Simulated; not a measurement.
**BGeC (quartet): trial inputs and their diagnosis at a displaced geometry (v2)**

3 inputs are run for BGeC (quartet) as typed; the log has to tell whether the result can be used and what must change.

Method: the settings change from run to run; program: unnamed code, Gaussian basis.

29 further runs of the same task are left out: 14 that didn't finish, 15 set aside as unsound or not needed. Runs told in other sessions of the task aren't counted.

## 1. The system

The geometry is a PBE0/def2-TZVP stationary point (not a proven minimum) with its atoms shifted at random (size 0.100 Å). No spin-orbit coupling is included. The filled d shell of Ge may be among the frozen orbitals whatever the setting's name suggests.

3 atoms, charge 0, spin multiplicity 4.

Atoms are counted from 1 here; the program's logs count them from 0.

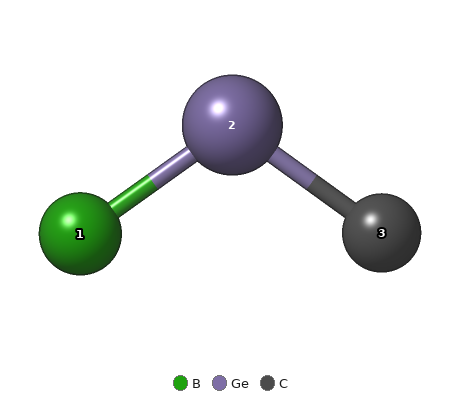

The geometry (boron green, germanium purple, carbon dark grey); atoms are numbered from 1 in the order of the file.

## 2. Input 1

Input file in.yaml:

```yaml
crystal:
  periodic: [false, false, false]
  atoms:
    - {symbol: B, position_ang: [0.136562, -0.945849, 1.569026]}
    - {symbol: Ge, position_ang: [-0.028312, 0.270058, 0.030773]}
    - {symbol: C, position_ang: [0.048308, -0.781923, -1.598413]}
basis:
  gaussian: {orbitals: STO-3G}
magnetization: {spin_polarized: false, initial_magnetization: 3}
hamiltonian: {xc: pbe0}
correlation: {method: fic_mrcisd_q, electrons: valence, active_space: {window: {electrons: 5, orbitals: 5}}}
scf: {lower_state_search: light}
```

Started as:

```sh
$ dft run in.yaml --threads 1 --pin off --events-out ev --progress --plain --max-ram 2393MiB
```

The log of the run:

```text
Error: invalid value for `correlation.active_space`: it starts from restricted Hartree–Fock orbitals; set hamiltonian.xc: hf without magnetization.spin_polarized
```

It took 0.03 s on 1 thread of Arm Neoverse V1, shared host.

**Diagnosis.** The run was refused. An active space is asked on a functional's orbitals. Cure: start from Hartree-Fock.

## 3. Input 2

Input file in.yaml:

```yaml
crystal:
  periodic: [false, false, false]
  atoms:
    - {symbol: B, position_ang: [0.136562, -0.945849, 1.569026]}
    - {symbol: Ge, position_ang: [-0.028312, 0.270058, 0.030773]}
    - {symbol: C, position_ang: [0.048308, -0.781923, -1.598413]}
basis:
  gaussian: {orbitals: 6-31G}
magnetization: {spin_polarized: false, initial_magnetization: 7}
hamiltonian: {xc: {name: B3LYP}}
correlation: {method: bccd, electrons: valence, diis_vectors: 2}
scf: {omitted_lower_state_checks: [cluster_reference]}
```

Launched as before.

The log of the run:

```text
Functional definition: B3LYP
  name "B3LYP"
  cite "Stephens, Devlin, Chabalowski & Frisch, J. Phys. Chem. 98, 11623 (1994) doi:10.1021/j100096a001"
  cite "Becke, Phys. Rev. A 38, 3098 (1988) doi:10.1103/PhysRevA.38.3098"
  cite "Lee, Yang & Parr, Phys. Rev. B 37, 785 (1988) doi:10.1103/PhysRevB.37.785"
  cite "Vosko, Wilk & Nusair, Can. J. Phys. 58, 1200 (1980) doi:10.1139/p80-159"
  parameter a0 = 0.2
  parameter ax = 0.72
  parameter ac = 0.81
  exchange = (1 - a0 - ax)*slater_x + ax*b88_x + a0*exact_x
  correlation = (1 - ac)*vwn_rpa_c + ac*lyp_c
these checks for a lower state are left out or cut short: cluster_reference
503 factors; integrals over basis functions are off by at most 3.8e-4 eV
mean field evaluation 1: about -58207.7781 eV, gradient 1.7e1 eV
mean field evaluation 2: about -58207.8041 eV, gradient 1.7e1 eV
mean field evaluation 4: about -58208.9899 eV, gradient 3.4e0 eV
mean field evaluation 8: about -58209.0779 eV, gradient 3.7e-1 eV
mean field evaluation 16: about -58209.0790 eV, gradient 2.7e-5 eV
mean field -58209.07899808 eV, -2139.1441976485 hartree, gradient 8.2e-6 eV, S^2 15.750000; 2 other end points of the search recorded, 0 dependent functions left out
11 core orbitals not correlated: weight in the atoms' cores, before any rotation towards them, 1.000 or more for the frozen orbitals, at most 0.000 for the correlated occupied ones
reference -58156.19838246 eV, -2137.2008708684 hartree; 14, 7 occupied and 22, 29 virtual orbitals, 503 factors
second order -6.78979563 eV of doubles, -0.38540435 eV of singles
cycle   1  -6.95486177 eV  change    2.2e-1 eV  update   7.0e-2
cycle   2  -7.19181987 eV  change   -2.4e-1 eV  update   2.8e-2
cycle   3  -7.23433847 eV  change   -4.3e-2 eV  update   1.5e-2
cycle   4  -7.23681014 eV  change   -2.5e-3 eV  update   6.3e-3
cycle   5  -7.23594681 eV  change    8.6e-4 eV  update   3.7e-3
cycle   6  -7.23508242 eV  change    8.6e-4 eV  update   2.1e-3
cycle   7  -7.23332504 eV  change    1.8e-3 eV  update   1.2e-3
cycle   8  -7.23319420 eV  change    1.3e-4 eV  update   7.0e-4
cycle   9  -7.23268150 eV  change    5.1e-4 eV  update   3.8e-4
cycle  10  -7.23267966 eV  change    1.8e-6 eV  update   2.3e-4
cycle  11  -7.23252642 eV  change    1.5e-4 eV  update   1.3e-4
cycle  12  -7.23257342 eV  change   -4.7e-5 eV  update   8.5e-5
cycle  13  -7.23254012 eV  change    3.3e-5 eV  update   5.8e-5
cycle  14  -7.23256111 eV  change   -2.1e-5 eV  update   4.2e-5
cycle  15  -7.23255200 eV  change    9.1e-6 eV  update   3.0e-5
cycle  16  -7.23257114 eV  change   -1.9e-5 eV  update   1.8e-5
Total energy: -58163.43095360 eV, -2137.4666629552 hartree
Checks for a lower state left out: cluster_reference
```

It took 3.8 s on 1 thread of Arm Neoverse V1, shared host.

**Diagnosis.** The run converged, which proves nothing about the input. Far too many unpaired electrons are asked for. Its energy belongs to the state of multiplicity 8, not to the quartet that was meant. Cure: set initial_magnetization to that of the wanted state.

## 4. Input 3

Input file in.yaml:

```yaml
crystal:
  periodic: [false, false, false]
  atoms:
    - {symbol: B, position_ang: [0.136562, -0.945849, 1.569026]}
    - {symbol: Ge, position_ang: [-0.028312, 0.270058, 0.030773]}
    - {symbol: C, position_ang: [0.048308, -0.781923, -1.598413]}
basis:
  gaussian: {orbitals: STO-3G}
magnetization: {spin_polarized: false, initial_magnetization: 3}
correlation: {method: sc_nevpt2, electrons: valence}
```

The command is unchanged.

The log of the run:

```text
Error: this correlation method needs an active space: name one as the reference
```

Run time: 0.03 s. Hardware: 1 thread of Arm Neoverse V1, shared host.

What is wrong: The run was refused. This method needs an active space and has none. Fix: add an active_space block.

## 5. How the runs ended

```csv
input,level,ended,cause,time
1,"MRCISD+Q(5,5)/STO-3G",refused,an active space is asked on a functional's orbitals,0.03 s
2,BCCD/6-31G,converged,far too many unpaired electrons are asked for,3.8 s
3,'sc_nevpt2'/STO-3G,refused,this method needs an active space and has none,0.03 s
```

2 refused, 1 converged. The input that converges on a wrong geometry or spin is the dangerous one: no error points at it, so geometry and ⟨S²⟩ have to be checked.
